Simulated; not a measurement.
# How well the gap of CsPbI2Br (P4/mmm) can be computed

The study climbs from cheap functionals to G0W0 on CsPbI2Br (P4/mmm) and then asks what each convergence step is worth.

Method: density functionals, hybrids, G0W0, plane waves, PAW.

**1. Set-up**

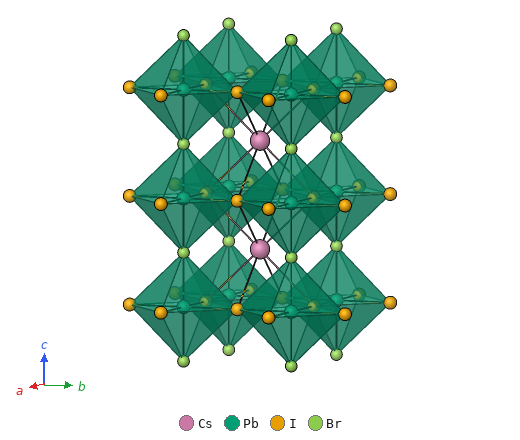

The cell as given, slightly off an axis (caesium pink, lead teal, iodine orange, bromine green). 1×1×2 cells are drawn. Some periodic images of atoms are drawn too.

The cell and positions are those that the Materials Project relaxed with its own functionals (PBE, PBE+U or r2SCAN), kept fixed. Spin-orbit coupling is left out unless a step names it.

**2. PBE bands**

Levels along a band path, at the cheap level, show where the edges lie and whether the meshes to come will hold them.

This step: DFT, PBE, plane waves, PAW; PAW set soft_1.

Contents of input.yaml:

```yaml
crystal:
  lattice:
    - [6.375296, 0.0, 0.0]
    - [0.0, 6.375296, 0.0]
    - [0.0, 0.0, 5.96222]
  atoms:
    - { symbol: Cs, position: [0.5, 0.5, 0.5] }
    - { symbol: Pb, position: [0.0, 0.0, 0.0] }
    - { symbol: I, position: [0.0, 0.5, 0.0] }
    - { symbol: I, position: [0.5, 0.0, 0.0] }
    - { symbol: Br, position: [0.0, 0.0, 0.5] }
kpoints:
  mp_grid: { grid: [4, 4, 4] }
  band_path:
    path:
      - [[0.0, 0.0, 0.0], [0.0, 0.5, 0.0], [0.5, 0.5, 0.0], [0.0, 0.0, 0.0], [0.0, 0.0, 0.5], [0.0, 0.5, 0.5], [0.5, 0.5, 0.5], [0.0, 0.0, 0.5]]
      - [[0.0, 0.5, 0.0], [0.0, 0.5, 0.5]]
      - [[0.5, 0.5, 0.0], [0.5, 0.5, 0.5]]
    npoints: 10
hamiltonian:
  xc: pbe
  pseudopotentials: { kind: paw, paw: { folder: soft_1 } }
scf:
  occupations: { method: fermi_dirac, width: 0.02 }
  n_extra_bands: 5
output:
  eigenvalues: true
  forces: true
  stress: true
  write_density: true
  write_potential: true
  elf: true
  volumetric_format: npy
```

Started as:

```
> dft run input.yaml --threads 2 --pin off --max-ram 92160MiB --backend cuda --events-out ev --progress --plain --runs-dir out --devices 1 --max-vram 13GiB
```

Numbers of over 12 decimals in the logs are rounded to 6 here.

What it wrote:

```text
scf.n_extra_bands = 5 over 32 filled bands (N_el = 64.0): the run solves 37 bands
GPUs: using 1 of 1 available (devices: 1).
Engine: dft, x86_64-unknown-linux-gnu
Pseudopotentials: kind: paw
Pseudopotential: Cs, paw, valence charge 9, recommended cutoff 420 eV (normal), soft_1/Cs.paw
Pseudopotential: Pb, paw, valence charge 14, recommended cutoff 420 eV (normal), soft_1/Pb.paw
Pseudopotential: I, paw, valence charge 17, recommended cutoff 420 eV (normal), soft_1/I.paw
Pseudopotential: Br, paw, valence charge 7, recommended cutoff 420 eV (normal), soft_1/Br.paw
Functional definition: PBE
  parameter kappa = 0.804
  parameter beta = 0.066725
  exchange = pbe_x(kappa = kappa, mu = beta*pi^2/3)
  correlation = pbe_c(beta = beta)
device memory: the entry about to start is reckoned to put 2.6 GiB on a device that reports 52.4 GiB free (of which the cap on the GPU budget leaves the run 13.0 GiB)
GPU FFT provider: cuFFT
GPU libraries: cuBLAS 13.8.2, cuFFT 12.4.0, cuSOLVER 12.3.4
Crystal: 5 atoms, lattice volume = 242.331 Å³
Basis set: ecut = 420 eV, 4695 PW (Γ), exchange–correlation on 90×90×80 points (8 copies of the dense FFT grid, shifted against one another)
Bands: 37, of which v1, the nominal top of the filled ones, is band 32 counted from 1 (31 counted from 0)
Symmetry: 16 space group operations
Space group: P4/mmm (ITA 123), of the structure as read, at distance tolerance 6.2e-5 Å
k-points: 18 of 64
Non-local potential: Cs, projectors of the file, l = 0: 3, l = 1: 2, l = 2: 2, l = 3: 2
Non-local potential: Pb, projectors of the file, l = 0: 2, l = 1: 2, l = 2: 2, l = 3: 1
Non-local potential: I, projectors of the file, l = 0: 2, l = 1: 2, l = 2: 2, l = 3: 1
Non-local potential: Br, projectors of the file, l = 0: 2, l = 1: 2, l = 2: 2
PAW form: soft (Blöchl's): semilocal exchange-correlation on the pseudo side does not see the compensation charge
PAW one-centre angular grid: Cs, 194 points (default); XC on 64 Gauss nodes
PAW one-centre angular grid: Pb, 590 points (default); XC on 64 Gauss nodes
PAW one-centre angular grid: I, 590 points (default); XC on 64 Gauss nodes
PAW one-centre angular grid: Br, 110 points (default); XC on 64 Gauss nodes
Initial density: superposition of atomic densities (chi_scale 0.1, normalization cell, long waves kept (reshape's long-wave potential 0.01 eV rms))
Initial wavefunctions: pseudopotential atomic-orbital guess
GPU buffer pool allocated for 81000 grid points (all kernels)
GPU transforms: local potential and band sums: pruned to the plane-wave sphere, on 45×45×40
Functional: x = pbe(κ = 0.804, μ = 0.219515), c = pbe(β = 0.066725)
SCF iter   1: F=—  HF=-35395.668234 eV  |F-HF|=—  |Δ(HF+E_count)|=         —  Δρ=1.89e-2  dr2=2.41e0  ethr=3.10e-3  ⟨swp⟩=9.1  Hψ=3080  notcnv=0
preconditioner: auto → Resta (q_TF=auto, 2.185 Å⁻¹)  ε∞=3.2  [insulator: Δε(μ)=1.456 eV  Ē_g=8.729 eV  σ=0.020 eV  W_gap=1.00  n_scr=32 (ndim 8)  ℏωp=13.1 eV  f_vac=0.067  D(μ)=0.00/eV (n_scr^D=0)  ε∞_Penn≈3.2]
SCF iter   2: F=—  HF=-35394.888855 eV  |F-HF|=—  |Δ(HF+E_count)|=   7.79e-1  Δρ=9.87e-3  dr2=8.60e-1  ethr=3.10e-3  ⟨swp⟩=3.4  Hψ=923  notcnv=0  defer=18
SCF iter   3: F=—  HF=-35394.500478 eV  |F-HF|=—  |Δ(HF+E_count)|=   3.88e-1  Δρ=2.58e-3  dr2=3.07e-2  ethr=1.34e-3  ⟨swp⟩=4.9  Hψ=1487  notcnv=0  defer=17
SCF iter   4: F=—  HF=-35394.493860 eV  |F-HF|=—  |Δ(HF+E_count)|=   6.62e-3  Δρ=9.90e-4  dr2=4.12e-3  ethr=4.80e-5  ⟨swp⟩=4.9  Hψ=1490  notcnv=0  defer=18
SCF iter   5: F=—  HF=-35394.493922 eV  |F-HF|=—  |Δ(HF+E_count)|=   6.23e-5  Δρ=2.16e-4  dr2=1.93e-4  ethr=6.43e-6  ⟨swp⟩=2.3  Hψ=1238  notcnv=0  defer=18
SCF iter   6: F=—  HF=-35394.494110 eV  |F-HF|=—  |Δ(HF+E_count)|=   1.88e-4  Δρ=5.64e-5  dr2=1.22e-5  ethr=3.02e-7  ⟨swp⟩=2.0  Hψ=945  notcnv=0  defer=18
SCF iter   7: F=—  HF=-35394.494224 eV  |F-HF|=—  |Δ(HF+E_count)|=   1.14e-4  Δρ=1.83e-5  dr2=1.35e-6  ethr=1.91e-8  ⟨swp⟩=2.2  Hψ=1126  notcnv=0  defer=18
SCF iter   8: F=-35394.494225 eV  HF=-35394.494225 eV  |F-HF|=7.74e-8  |Δ(HF+E_count)|=   8.57e-7  Δρ=4.33e-6  dr2=5.87e-8  ethr=1.56e-10  ⟨swp⟩=18.3  Hψ=6186  notcnv=0
SCF 1 converged in 8 iterations: F = -35394.494225 eV  dr2 = 5.87e-8
[...]
device memory: the entry about to start is reckoned to put 2.1 GiB on a device that reports 50.4 GiB free (of which the cap on the GPU budget leaves the run 13.0 GiB)
NSCF: frozen V_eff on 93 k-points
SCF converged after 8 iterations
Free energy (F): -35394.494225 eV
Harris-Foulkes:  -35394.494225 eV  (|F-HF|=7.74e-8)
Internal energy: -35394.494225 eV  (E = F + TS)
E sigma→0 (E₀):  -35394.494225 eV
Fermi energy:    4.418566 eV
--- Per-component energies (eV) ---
  E_band       = -1027.026789
  E_kinetic    = 884.052603
  E_local      = -7381.482607  (includes V_loc(G=0)·N_el)
  E_nonlocal   = 610.518679
  E_hartree    = 3201.087612
  E_xc         = -798.743271
  E_vxc        = -606.919028  (∫ρ·V_xc dr)
  E_paw        = -27332.319648  (= ΣΔE_a)
  E_vpaw       = -935.356740  (= ΣTr[D̂ρ^β])
  E_aug_tail   = -0.004993  (compensation charges beyond the density's cutoff)
  E_ewald      = -4577.602600
  E_smearing   = -0.000000  (= −TS)
  E_closure    = -0.000000  (closes the sum)
  Σ components = -35394.494225   (vs F -35394.494225, Δ=0.00e0)
--- Forces (eV/Å), atoms counted from 1 ---
  atom   1  Cs    -0.00000000    -0.00000000    -0.00000000
  atom   2  Pb     0.00000000    -0.00000000    -0.00000000
  atom   3  I      0.00000000     0.00000000     0.00000000
  atom   4  I      0.00000000    -0.00000000    -0.00000000
  atom   5  Br    -0.00000000    -0.00000000     0.00000000
  max |Σ_I F_I| component: 4.02e-29 eV/Å
--- Stress (GPa, compression-positive) ---
        0.377521       0.000000       0.000000
        0.000000       0.377521       0.000000
        0.000000       0.000000       0.264193
  P = ⅓ Tr σ = 0.3397 GPa (3.397 kbar)
--- Band table (eV; the first three rows and the last of 18) ---
  k-point 0: bands = [... 28 lower, 2.3743, 2.3880, 2.4144, 2.4144, 6.8354, 7.7221, 8.1263, 8.3196, ... 1 higher]
  k-point 1: bands = [... 28 lower, 2.2603, 2.2860, 2.3719, 2.3719, 7.4548, 7.8590, 8.1635, 8.5445, ... 1 higher]
  k-point 2: bands = [... 28 lower, 2.1912, 2.3319, 2.3319, 2.5231, 6.2434, 8.5647, 8.5771, 8.8794, ... 1 higher]
  k-point 17: bands = [... 28 lower, 2.6859, 2.6859, 2.8301, 3.6904, 5.1606, 5.1606, 5.3402, 7.8631, ... 1 higher]
```

Elapsed: 11 s, on 1 × NVIDIA H100 80GB HBM3 (shared by 6 runs) with 2 threads of AMD EPYC 7R13 (Zen 3), shared host; peak memory 1.1 GiB.

In the SCF lines HF is the Harris–Foulkes energy and dr2 the Hartree energy of the density residual, in eV; the loop may stop once dr2 is under the threshold and the program's other checks hold. Hψ counts applications of the Hamiltonian.

Numbers from this step:

| Property | Result |
| --- | --- |
| pressure | 0.3397 GPa |
| filled bands | 32 |
| gap | 1.470 eV |
| valence top at | A |
| conduction bottom at | A |
| least direct gap | 1.470 eV |

The gap is direct, at (0.500, 0.500, 0.500).

The electronic bands at the labelled points (eV, zero at the top of the highest nominally filled band):

| point | band 29 | band 30 | band 31 | band 32 | band 33 | band 34 | band 35 | band 36 |
| --- | --- | --- | --- | --- | --- | --- | --- | --- |
| Γ | -1.32 | -1.30 | -1.28 | -1.28 | 3.14 | 4.03 | 4.44 | 4.63 |
| X | -1.54 | -1.47 | -1.37 | -0.94 | 2.25 | 4.42 | 4.98 | 4.99 |
| M | -1.53 | -1.42 | -0.88 | -0.50 | 1.91 | 1.91 | 4.78 | 5.29 |
| Γ | -1.32 | -1.30 | -1.28 | -1.28 | 3.14 | 4.03 | 4.44 | 4.63 |
| Z | -1.50 | -1.36 | -1.36 | -1.17 | 2.55 | 4.87 | 4.89 | 5.19 |
| R | -1.66 | -1.64 | -1.03 | -0.50 | 1.89 | 2.15 | 4.83 | 5.12 |
| A | -1.00 | -1.00 | -0.86 | 0.00 | 1.47 | 1.47 | 1.65 | 4.17 |
| Z | -1.50 | -1.36 | -1.36 | -1.17 | 2.55 | 4.87 | 4.89 | 5.19 |
| jump to X | -1.54 | -1.47 | -1.37 | -0.94 | 2.25 | 4.42 | 4.98 | 4.99 |
| R | -1.66 | -1.64 | -1.03 | -0.50 | 1.89 | 2.15 | 4.83 | 5.12 |
| jump to M | -1.53 | -1.42 | -0.88 | -0.50 | 1.91 | 1.91 | 4.78 | 5.29 |
| A | -1.00 | -1.00 | -0.86 | 0.00 | 1.47 | 1.47 | 1.65 | 4.17 |

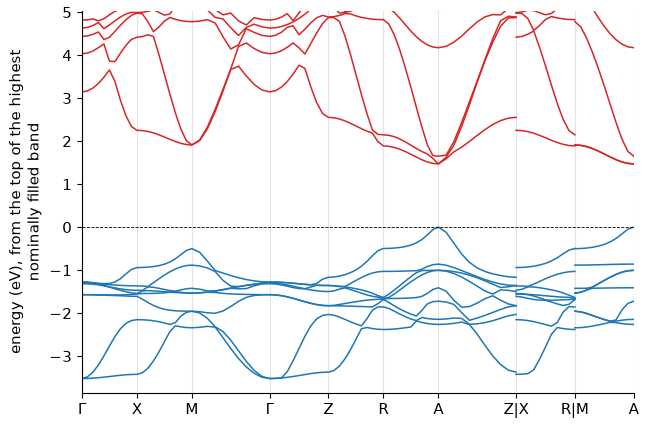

Electronic bands along the path; lines of filled and empty bands in two colours.

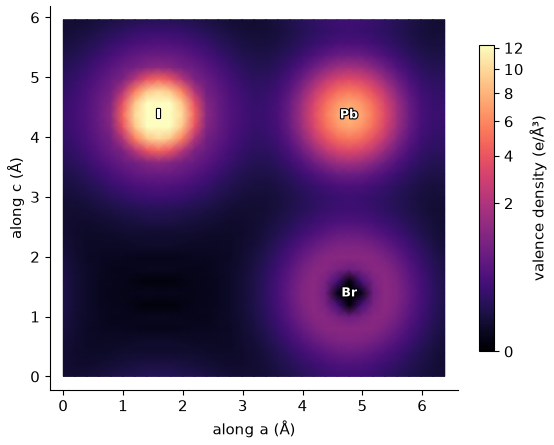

Valence density in the ac plane at fractional y = 0.000, with atoms of Pb and I and Br within 0.2 Å of it. It is the smooth field of the valence electrons, not physical close to the nuclei. The map starts off the cell's origin, so that atoms lie inside it. The colour scale is stretched toward low values.

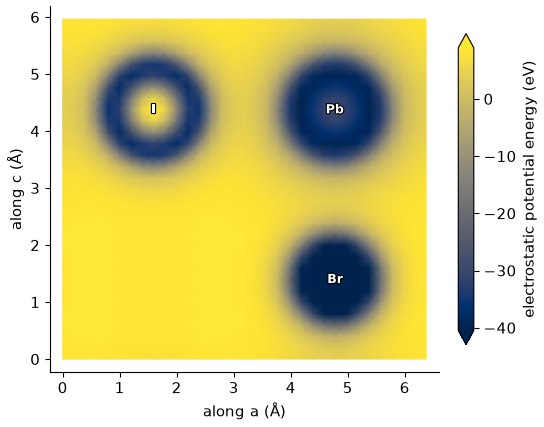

Electrostatic potential energy in the ac plane at fractional y = 0.000, with atoms of Pb and I and Br within 0.2 Å of it. With pseudopotentials it is smooth inside the atoms' cores, unlike the true potential. The map starts off the cell's origin, so that atoms lie inside it.

**3. LDA**

Another semilocal functional, at almost no cost, to see the spread among them.

This step: DFT, LDA, plane waves, PAW; PAW set soft_1.

input.yaml, the sections that differ from step 2:

```yaml
kpoints:
  mp_grid: { grid: [4, 4, 4] }
  band_path:
    path:
      - [0.0, 0.0, 0.0]
      - [0.0, 0.5, 0.0]
      - [0.5, 0.5, 0.0]
      - [0.0, 0.0, 0.5]
      - [0.0, 0.5, 0.5]
      - [0.5, 0.5, 0.5]
    npoints: 1
hamiltonian:
  xc: lda
  pseudopotentials: { kind: paw, paw: { folder: soft_1 }, xc_functional: pbe }
scf:
  occupations: { method: fixed }
  n_extra_bands: 5
# crystal, output: as in step 2
```

What it wrote:

```text
[...]
GPUs: using 1 of 1 available (devices: 1).
[...]
GPU FFT provider: cuFFT
GPU libraries: cuBLAS 13.8.2, cuFFT 12.4.0, cuSOLVER 12.3.4
Crystal: 5 atoms, lattice volume = 242.331 Å³
Basis set: ecut = 420 eV, 4695 PW (Γ)
Bands: 37, of which v1, the nominal top of the filled ones, is band 32 counted from 1 (31 counted from 0)
Symmetry: 16 space group operations
[...]
k-point 0: bands = [... 28 lower, 2.0873, 2.1040, 2.1268, 2.1268, 6.2107, 7.2072, 7.6101, 7.8586, ... 1 higher]
  k-point 1: bands = [... 28 lower, 1.9540, 1.9929, 2.0823, 2.0823, 6.8542, 7.3962, 7.6592, 8.0865, ... 1 higher]
  k-point 2: bands = [... 28 lower, 1.8905, 2.0401, 2.0401, 2.2048, 5.7773, 8.0019, 8.0121, 8.4346, ... 1 higher]
  k-point 17: bands = [... 28 lower, 2.4111, 2.4111, 2.5551, 3.3359, 4.6962, 4.6962, 4.8505, 7.2915, ... 1 higher]
[key lines of the parts left out:]
SCF converged after 8 iterations
Free energy (F): -34519.885388 eV
Fermi energy:    3.335878 eV
P = ⅓ Tr σ = -1.7133 GPa (-17.133 kbar)
```

Elapsed: 9.1 s, on 1 × NVIDIA H100 80GB HBM3 (shared by 6 runs) with 2 threads; peak memory 1 GiB.

This step gave:

```
pressure             : -1.713 GPa
gap                  : 1.360 eV
valence top at       : A
conduction bottom at : A
least direct gap     : 1.360 eV
```

The gap stands −0.11 eV against PBE.

**4. PBEsol**

This step: DFT, PBEsol, plane waves, PAW; PAW set soft_1.

input.yaml: that of step 3 with these lines changed.

```diff
@@ -23,3 +23,3 @@
 hamiltonian:
-  xc: lda
+  xc: pbesol
   pseudopotentials: { kind: paw, paw: { folder: soft_1 }, xc_functional: pbe }
@@ -32,5 +32 @@
   stress: true
-  write_density: true
-  write_potential: true
-  elf: true
-  volumetric_format: npy
```

What it wrote:

```text
[...]
GPUs: using 1 of 1 available (devices: 1).
[...]
GPU FFT provider: cuFFT
GPU libraries: cuBLAS 13.8.2, cuFFT 12.4.0, cuSOLVER 12.3.4
Crystal: 5 atoms, lattice volume = 242.331 Å³
Basis set: ecut = 420 eV, 4695 PW (Γ), exchange–correlation on 90×90×80 points (8 copies of the dense FFT grid, shifted against one another)
[...]
k-point 0: bands = [... 28 lower, 2.2635, 2.2779, 2.3040, 2.3040, 6.6197, 7.5503, 7.9669, 8.1321, ... 1 higher]
  k-point 1: bands = [... 28 lower, 2.1452, 2.1734, 2.2605, 2.2605, 7.2428, 7.6773, 7.9987, 8.3590, ... 1 higher]
  k-point 2: bands = [... 28 lower, 2.0765, 2.2197, 2.2197, 2.4100, 6.0506, 8.3368, 8.4102, 8.7067, ... 1 higher]
  k-point 17: bands = [... 28 lower, 2.5839, 2.5839, 2.7264, 3.5663, 4.9581, 4.9581, 5.1268, 7.6742, ... 1 higher]
[key lines of the parts left out:]
SCF converged after 9 iterations
Free energy (F): -34949.608920 eV
Fermi energy:    3.566255 eV
P = ⅓ Tr σ = -0.7972 GPa (-7.972 kbar)
```

It took 6 s on 1 × NVIDIA H100 80GB HBM3 (shared by 6 runs) with 2 threads; peak memory 0.99 GiB.

This step gave:

```
pressure             : -0.7972 GPa
gap                  : 1.392 eV
valence top at       : A
conduction bottom at : A
least direct gap     : 1.392 eV
```

The gap stands −0.08 eV against PBE.

**5. PBE+SOC**

The many-body steps leave out spin-orbit coupling, so its effect is taken from a two-component run, with twice the bands.

This step: DFT, PBE with spin-orbit coupling, plane waves, PAW; PAW set soft_1.

input.yaml: that of step 4 with these lines changed.

```diff
@@ -23,7 +23,10 @@
 hamiltonian:
-  xc: pbesol
-  pseudopotentials: { kind: paw, paw: { folder: soft_1 }, xc_functional: pbe }
+  xc: pbe
+  pseudopotentials: { kind: paw_fr, paw: { folder: soft_1 } }
 scf:
   occupations: { method: fixed }
-  n_extra_bands: 5
+  n_extra_bands: 10
+magnetization:
+  noncollinear: true
+  spin_orbit: true
 output:
```

What it wrote:

```text
[...]
GPUs: using 1 of 1 available (devices: 1).
[...]
non-collinear run that drives no moment, with spin-orbit: no starting moment large enough to seed its density (crystal.atoms[].spin), no starting occupations that ask for one, no magnetisation constraint and no magnetic field, so the semilocal B_xc is pinned to zero
[...]
k-point 0: bands = [... 60 lower, 2.6678, 2.6678, 2.7032, 2.7032, 6.8190, 6.8190, 7.7009, 7.7009, ... 6 higher]
  k-point 1: bands = [... 60 lower, 2.5480, 2.5480, 2.6451, 2.6451, 7.3282, 7.3282, 7.4498, 7.4498, ... 6 higher]
  k-point 2: bands = [... 60 lower, 2.5887, 2.5887, 2.5950, 2.5950, 5.9958, 5.9958, 8.4209, 8.4209, ... 6 higher]
  k-point 17: bands = [... 60 lower, 3.0047, 3.0047, 3.8280, 3.8280, 4.1055, 4.1055, 5.6406, 5.6406, ... 6 higher]
[key lines of the parts left out:]
SCF converged after 9 iterations
Magnetization: |M| = 0.0000 μB,  M = (+0.0000, +0.0000, +0.0000) μB
Free energy (F): -35443.742820 eV
Fermi energy:    3.828047 eV
P = ⅓ Tr σ = 0.3180 GPa (3.180 kbar)
```

The job ended after 10 s (1 × NVIDIA H100 80GB HBM3 (shared by 6 runs) with 2 threads; peak memory 1.1 GiB; 16 s of CPU time).

Numbers from this step:

| Item | Value |
| --- | --- |
| pressure | 0.3180 GPa |
| gap | 0.2775 eV |
| valence top at | A |
| conduction bottom at | A |
| least direct gap | 0.2775 eV |

The gap by band count is 0.28 eV. The coupling has all but closed it or inverted the bands, so the difference from PBE may be no measure of the shift.

**6. r2SCAN**

The meta-GGA depends on the orbitals through the kinetic-energy density, which usually opens the gap somewhat.

This step: DFT, r2SCAN, plane waves, PAW; PAW set soft_1.

input.yaml, the sections that differ from step 5:

```yaml
hamiltonian:
  xc: r2scan
  pseudopotentials: { kind: paw, paw: { folder: soft_1 } }
scf:
  occupations: { method: fixed }
  n_extra_bands: 5
output:
  eigenvalues: true
  forces: true
  stress: true
  write_density: true
  write_potential: true
  elf: true
  volumetric_format: npy
# crystal, kpoints: as in step 5
# magnetization: removed
```

What it wrote:

```text
[...]
GPUs: using 1 of 1 available (devices: 1).
[...]
GPU FFT provider: cuFFT
GPU libraries: cuBLAS 13.8.2, cuFFT 12.4.0, cuSOLVER 12.3.4
Crystal: 5 atoms, lattice volume = 242.331 Å³
Basis set: ecut = 500 eV, 6153 PW (Γ), exchange–correlation on 192×192×180 points (64 copies of the dense FFT grid, shifted against one another)
[...]
k-point 0: bands = [... 28 lower, 2.0262, 2.0428, 2.0701, 2.0701, 7.1062, 7.8459, 8.2983, 8.5011, ... 1 higher]
  k-point 1: bands = [... 28 lower, 1.9208, 1.9416, 2.0295, 2.0295, 7.7261, 8.0304, 8.3029, 8.7352, ... 1 higher]
  k-point 2: bands = [... 28 lower, 1.8470, 1.9910, 1.9910, 2.1978, 6.3817, 8.7603, 8.8458, 9.0643, ... 1 higher]
  k-point 17: bands = [... 28 lower, 2.3387, 2.3387, 2.5001, 3.4671, 5.2618, 5.2618, 5.4738, 8.1592, ... 1 higher]
[key lines of the parts left out:]
SCF converged after 8 iterations
Free energy (F): -35464.387969 eV
Fermi energy:    3.467112 eV
P = ⅓ Tr σ = -0.1593 GPa (-1.593 kbar)
```

It took 11 s on 1 × NVIDIA H100 80GB HBM3 (shared by 6 runs) with 2 threads; peak memory 1.3 GiB; 8.7 s of CPU time.

This step gave:

```yaml
pressure: -0.1593 GPa
gap: 1.795 eV
valence_top_at: A
conduction_bottom_at: A
least_direct_gap: 1.795 eV
```

The gap stands +0.32 eV against PBE.

**7. HSE06**

HSE06 mixes in a quarter of exact exchange at short range. Exchange couples all pairs of k points, which makes a full band path dear, so levels are read on the mesh and at chosen points.

This step: DFT, HSE06, plane waves, PAW; PAW set soft_1.

input.yaml, the sections that differ from step 6:

```yaml
kpoints:
  mp_grid: { grid: [2, 2, 4] }
  band_path:
    path:
      - [0.0, 0.0, 0.0]
      - [0.0, 0.5, 0.0]
      - [0.5, 0.5, 0.0]
      - [0.0, 0.0, 0.5]
      - [0.0, 0.5, 0.5]
      - [0.5, 0.5, 0.5]
    npoints: 1
hamiltonian:
  xc: hse06
  pseudopotentials: { kind: paw, paw: { folder: soft_1 } }
output:
  eigenvalues: true
# crystal, scf: as in step 6
```

What it wrote:

```text
[...]
GPUs: using 1 of 1 available (devices: 1).
[...]
davidson cushion auto → on  (no smearing: the cushion is to keep the highest requested band from converging to the state above it; pin scf.eigensolver.cushion to override)
[...]
GPU FFT provider: cuFFT
GPU libraries: cuBLAS 13.8.2, cuFFT 12.4.0, cuSOLVER 12.3.4
Crystal: 5 atoms, lattice volume = 242.331 Å³
Basis set: ecut = 420 eV, 4695 PW (Γ)
[...]
E sigma→0 (E₀):  -35413.979012 eV
Fermi energy:    3.239026 eV
[...]
--- Band table (eV; the first three rows and the last of 9) ---
  k-point 0: bands = [... 28 lower, 1.6947, 1.7226, 1.7627, 1.7627, 7.1223, 8.0096, 8.4318, 8.5979, ... 1 higher]
  k-point 1: bands = [... 28 lower, 1.5772, 1.6191, 1.7234, 1.7234, 7.7566, 8.1370, 8.4639, 8.8355, ... 1 higher]
  k-point 2: bands = [... 28 lower, 1.5219, 1.6853, 1.6853, 1.8248, 6.4003, 8.8718, 8.9191, 9.2664, ... 1 higher]
  k-point 8: bands = [... 28 lower, 1.9660, 1.9660, 2.2158, 3.2390, 5.3040, 5.3040, 5.4518, 8.1606, ... 1 higher]
[key lines of the parts left out:]
Free energy (F): -35413.979012 eV
```

Wall time 24 s (1 × NVIDIA H100 80GB HBM3 (shared by 6 runs) with 2 threads); peak memory 1.3 GiB.

Numbers from this step:

```
gap                  : 2.065 eV
valence top at       : A
conduction bottom at : A
least direct gap     : 2.065 eV
```

The gap stands +0.59 eV against PBE.

(Part 1 of 3 ends here.)

[Paths, hosts, dates, memory and timing lines, banners, echoed tables and standing remarks are left out of the program output.]

[Logs are printed without paths, hosts, clocks, repeated set-up lines and the standing remarks that a program may print on its own settings, such as how far it seeks lower states.]

[Runs of the session that timed out or met a known fault of the program may be left out.]

[Cells called generated may have been cut or substituted from an entry of the Crystallography Open Database or the Materials Project.]

[Hosts, paths, dates, database ids (printed as entryN), source tags and the programs' standing remarks are cut or masked in the printed files.]
